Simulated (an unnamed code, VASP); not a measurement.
# Cross-check of BiTeBr between VASP and the unnamed code

One calculation is typed for both programs; each brings its own data sets and cutoff. How far apart do they land? The cell comes out of the VASP series on this material, whose earlier steps may have relaxed, scaled or displaced it; both programs get it as it stands.

Calculated with the unnamed code; plane waves, with VASP 6.6.1 beside it; relaxation of cell and atoms at r2SCAN with rVV10.

### Step 1. The starting structure

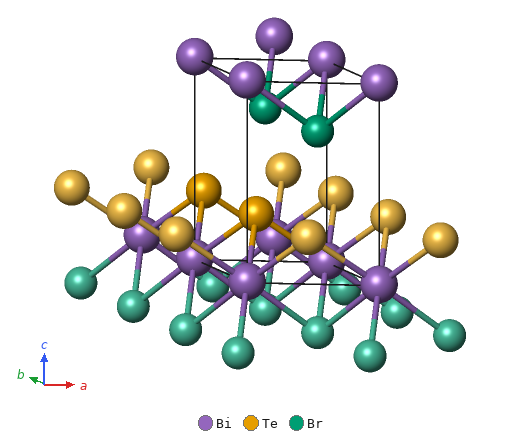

The cell as given, slightly off an axis (bismuth purple, tellurium orange, bromine teal). 1×2×1 cells are drawn. Some periodic images of atoms are drawn too.

### Step 2. The unnamed code: relaxation of cell and atoms, r2SCAN with rVV10

The unnamed code runs on its default PAW (the set named soft_2) files.

The relaxed volume is the usual yardstick between codes: its relative difference is about their pressure difference at one cell divided by the bulk modulus.

Input file input.yaml:

```yaml
crystal:
  lattice:
    - [4.2889649009, 0.0, 0.0]
    - [-2.1444824505, 3.7143525602, 0.0]
    - [0.0, 0.0, 6.6213886049]
  atoms:
    - { symbol: Bi, position: [0.0, 0.0, 0.0069769634] }
    - { symbol: Te, position: [0.3333333333, 0.6666666667, 0.2693359969] }
    - { symbol: Br, position: [0.6666666667, 0.3333333333, 0.7236870397] }
hamiltonian:
  xc: r2scan
  pseudopotentials: { kind: paw }
  dispersion: rvv10
kpoints:
  mp_grid: { grid: [6, 6, 4] }
scf:
  occupations: { method: gaussian, width: 0.03 }
relax:
  f_tol: 0.01
  max_steps: 60
  cell: { stress_tol: 0.05 }
output:
  forces: true
  stress: true
  write_density: true
  write_potential: true
  elf: true
  volumetric_format: npy
```

Run with:

```sh
> dft run input.yaml --threads 4 --pin off --max-ram 9216MiB --backend cpu --events-out ev --progress --plain --runs-dir out
```

Numbers of over 12 decimals in the logs are rounded to 6 here.

The program printed:

```text
Engine: dft, aarch64-unknown-linux-gnu
Pseudopotentials: kind: paw
Pseudopotential: Bi, paw, valence charge 15, recommended cutoff 500 eV (meta_gga), Bi.paw
Pseudopotential: Te, paw, valence charge 16, recommended cutoff 500 eV (meta_gga), Te.paw
Pseudopotential: Br, paw, valence charge 7, recommended cutoff 500 eV (meta_gga), Br.paw
Functional definition: r2SCAN+rVV10
  parameter k0 = 0.174
  parameter k1 = 0.065
  parameter a1 = 4.9479
  exchange = r2scan_x(k0 = k0, k1 = k1, a1 = a1)
  correlation = r2scan_c + rvv10(11.95, 0.0093)
Crystal: 3 atoms, lattice volume = 105.484 Å³
Basis set: ecut = 500 eV, 2683 PW (Γ), exchange–correlation on 144×144×216 points (64 copies of the dense FFT grid, shifted against one another)
Bands: 23, of which v1, the nominal top of the filled ones, is band 19 counted from 1 (18 counted from 0)
Symmetry: 6 space group operations
Space group: P3m1 (ITA 156), of the structure as read, at distance tolerance 4.7e-5 Å
k-points: 24 of 144 (time reversal used)
Non-local potential: Bi, projectors of the file, l = 0: 2, l = 1: 2, l = 2: 2, l = 3: 2
Non-local potential: Te, projectors of the file, l = 0: 2, l = 1: 2, l = 2: 2, l = 3: 2
Non-local potential: Br, projectors of the file, l = 0: 2, l = 1: 2, l = 2: 2
PAW form: soft (Blöchl's): semilocal exchange-correlation on the pseudo side does not see the compensation charge
rVV10 density: all electrons in the spheres
PAW frozen core: Bi, regenerated for the run's functional (the file was generated under x = pbe(κ = 0.804, μ = 0.219515), c = pbe(β = 0.066725))
PAW frozen core: Te, regenerated for the run's functional (the file was generated under x = pbe(κ = 0.804, μ = 0.219515), c = pbe(β = 0.066725))
PAW frozen core: Br, regenerated for the run's functional (the file was generated under x = pbe(κ = 0.804, μ = 0.219515), c = pbe(β = 0.066725))
PAW one-centre angular grid: Bi, 590 points (default); XC on 160 Gauss nodes
PAW one-centre angular grid: Te, 590 points (default); XC on 160 Gauss nodes
PAW one-centre angular grid: Br, 302 points (default); XC on 160 Gauss nodes
Initial density: superposition of atomic densities (neutral atoms: chi_scale 0, normalization atom), corrected by the library's trained network
Initial wavefunctions: pseudopotential atomic-orbital guess
Functional: x = r2scan, c = r2scan + rvv10(b = 11.95, C = 0.0093); τ floored in thin density (d = 2e-4 eV/Å³)
SCF iter   1: F=—  HF=-22193.665288 eV  |F-HF|=—  |Δ(HF+E_count)|=         —  Δρ=3.40e-3  dr2=2.90e-2  dr2_τ=5.59e-3  ethr=1.77e-3  ⟨swp⟩=7.8  Hψ=3071  notcnv=0
preconditioner: auto → Resta (q_TF=auto, 2.301 Å⁻¹)  ε∞=3.7  [insulator: Δε(μ)=1.443 eV  Ē_g=9.345 eV  σ=0.030 eV  W_gap=1.00  n_scr=22 (ndim 8)  ℏωp=15.3 eV  f_vac=0.052  D(μ)=0.00/eV (n_scr^D=0)  ε∞_Penn≈3.7]
SCF iter   2: F=—  HF=-22193.672826 eV  |F-HF|=—  |Δ(HF+E_count)|=   7.54e-3  Δρ=1.77e-3  dr2=5.83e-3  dr2_τ=1.55e-4  ethr=7.64e-5  ⟨swp⟩=2.9  Hψ=945  notcnv=0
SCF iter   3: F=—  HF=-22193.672836 eV  |F-HF|=—  |Δ(HF+E_count)|=   9.96e-6  Δρ=4.38e-4  dr2=2.03e-4  dr2_τ=8.41e-6  ethr=1.53e-5  ⟨swp⟩=2.7  Hψ=1012  notcnv=0
SCF iter   4: F=—  HF=-22193.672872 eV  |F-HF|=—  |Δ(HF+E_count)|=   3.66e-5  Δρ=1.30e-4  dr2=3.88e-5  dr2_τ=6.15e-7  ethr=5.34e-7  ⟨swp⟩=2.0  Hψ=1008  notcnv=0
SCF iter   5: F=—  HF=-22193.672863 eV  |F-HF|=—  |Δ(HF+E_count)|=   8.96e-6  Δρ=4.56e-5  dr2=4.20e-6  dr2_τ=1.25e-7  ethr=1.02e-7  ⟨swp⟩=2.0  Hψ=1007  notcnv=0
SCF iter   6: F=—  HF=-22193.672864 eV  |F-HF|=—  |Δ(HF+E_count)|=   9.07e-7  Δρ=1.73e-5  dr2=3.65e-7  dr2_τ=1.12e-8  ethr=1.10e-8  ⟨swp⟩=2.0  Hψ=743  notcnv=0
SCF iter   7: F=-22193.672865 eV  HF=-22193.672865 eV  |F-HF|=1.35e-9  |Δ(HF+E_count)|=   2.23e-7  Δρ=3.41e-6  dr2=1.79e-8  dr2_τ=4.47e-10  ethr=2.63e-10  ⟨swp⟩=10.5  Hψ=4239  notcnv=0
SCF 1 converged in 7 iterations: F = -22193.672865 eV  dr2 = 1.79e-8
  greatest PAW one-centre occupation: 0.997 electrons in one spin orbital (limit 2), on the Te atom at site 1 (counted from 0), in its partial waves of l = 2
relax step   1: F+E_penalty+E_count = -22193.67286459 eV  Δ(F+E_penalty+E_count) = +0.000e0 eV  max|allowed force component| = 3.547e-2 eV/Å  Δτ_max = 0.0000 Å  P = -0.162 GPa  Ω = 105.484 Å³  (7 SCF iters, dr2 threshold 1.00e-7 eV, accepted)
[...]
relax step   2: F+E_penalty+E_count = -22193.67295343 eV  Δ(F+E_penalty+E_count) = -8.885e-5 eV  max|allowed force component| = 4.896e-2 eV/Å  Δτ_max = 0.0041 Å  P = +0.096 GPa  Ω = 105.072 Å³  energy of the carried Pulay correction = +5.290e-5 eV  (5 SCF iters, dr2 threshold 7.86e-8 eV, accepted)
[...]
relax step   3: F+E_penalty+E_count = -22193.67310714 eV  Δ(F+E_penalty+E_count) = -1.537e-4 eV  max|allowed force component| = 2.241e-3 eV/Å  Δτ_max = 0.0039 Å  P = +0.002 GPa  Ω = 105.113 Å³  energy of the carried Pulay correction = +4.768e-5 eV  (5 SCF iters, dr2 threshold 1.50e-7 eV, accepted)
[...]
relax step   4: F+E_penalty+E_count = -22193.67305838 eV  Δ(F+E_penalty+E_count) = +4.877e-5 eV  max|allowed force component| = 2.115e-3 eV/Å  Δτ_max = 0.0000 Å  P = +0.001 GPa  Ω = 105.113 Å³  stress off target by 8.85e-3 GPa  SCF on the basis re-selected at this cell (its energy is not comparable with the rows above)  (5 SCF iters)
basis re-selected at this cell: Δ(F+E_penalty+E_count) = +4.877e-5 eV, ΔP = -0.000 GPa vs the last step (what re-selecting the basis moved, of the pressure what is left beyond the Pulay correction that the steps carried, after the strain that the cell walked since its last selection, with what the two solves' SCF thresholds leave and, on support functions, any second-order correction that the steps lacked; it is no m [...]
SCF converged after 5 iterations
Free energy (F): -22193.673058 eV
Harris-Foulkes:  -22193.673058 eV  (|F-HF|=1.46e-11)
Internal energy: -22193.673058 eV  (E = F + TS)
E sigma→0 (E₀):  -22193.673058 eV
Fermi energy:    6.728095 eV
--- Per-component energies (eV) ---
  E_band       = -473.429347
  E_kinetic    = 613.072470
  E_local      = -3649.159237  (includes V_loc(G=0)·N_el)
  E_nonlocal   = 322.374029
  E_hartree    = 1647.900277
  E_xc         = -499.951293
  E_vxc        = -381.545001  (∫ρ·V_xc dr)
  E_paw        = -17644.688353  (= ΣΔE_a)
  E_vpaw       = -697.241205  (= ΣTr[D̂ρ^β])
  E_aug_tail   = -0.000144  (compensation charges beyond the density's cutoff)
  E_vtau       = 23.269206  (kinetic-family band-sum trace: ∫τ·v_τ [+ j·A + Jᵃ·Aᵃ] dr)
  E_ewald      = -2984.223017
  E_core_change = 1.002209  (= ΣΔE_core)
  E_smearing   = -0.000000  (= −TS)
  E_closure    = 0.000000  (closes the sum)
  Σ components = -22193.673058   (vs F -22193.673058, Δ=0.00e0)
--- Forces (eV/Å), atoms counted from 1 ---
  atom   1  Bi     0.00000000    -0.00000000     0.00211422
  atom   2  Te     0.00000000    -0.00000000    -0.00074939
  atom   3  Br    -0.00000000     0.00000000    -0.00136684
  max |Σ_I F_I| component: 2.02e-6 eV/Å
--- Stress (GPa, compression-positive) ---
        0.006285       0.000000      -0.000000
        0.000000       0.006285      -0.000000
       -0.000000      -0.000000      -0.008847
  P = ⅓ Tr σ = 0.0012 GPa (0.012 kbar)
--- Band table (eV; the first three rows and the last of 24) ---
  k-point 0: bands = [... 15 lower, 3.9760, 5.1627, 5.2459, 5.2459, 7.8540, 8.5521, 8.5521, 12.9797]
  k-point 1: bands = [... 15 lower, 3.9608, 5.3050, 5.3050, 5.6182, 7.6736, 8.4298, 8.4298, 12.7715]
  k-point 2: bands = [... 15 lower, 3.9465, 5.3658, 5.3658, 6.0089, 7.4473, 8.3092, 8.3092, 12.4907]
  k-point 23: bands = [... 15 lower, 2.2202, 4.6149, 5.0609, 5.4451, 8.3389, 9.3203, 9.6575, 13.4391]
--- Relaxed structure (3 steps of the walk, 3 accepted, 1 SCFs on fresh bases) ---
  F+E_penalty+E_count = -22193.67305838 eV   max|allowed force component| = 2.115e-3 eV/Å   (the final SCF, on the basis selected at the relaxed cell)
  cell:  # Å, volume = 105.1125 Å³
    - [4.283254, 2.882892353183205e-11, -2.5445131199438047e-19]
    - [-2.141627, 3.709406, 4.2824479009811574e-19]
    - [-3.9282695397788594e-19, 5.3661159841468e-19, 6.615706]
  atoms:
    - { symbol: Bi, position: [0, 0, 0.00709625] }
    - { symbol: Te, position: [0.333333, 0.666667, 0.269310] }
    - { symbol: Br, position: [0.666667, 0.333333, 0.723594] }
```

Wall time 38 s (4 threads of Arm Neoverse N1, shared host); peak memory 0.7 GiB.

(Part 1 of 2 ends here.)

[Lines on the potential files, build, host, timing and source positions are cut from VASP's logs without a mark.]

[Logs are printed without paths, hosts, clocks, repeated set-up lines and the standing remarks that a program may print on its own settings, such as how far it seeks lower states.]

[Hosts, paths, dates, database ids (printed as entryN), source tags and the programs' standing remarks are cut or masked in the printed files.]
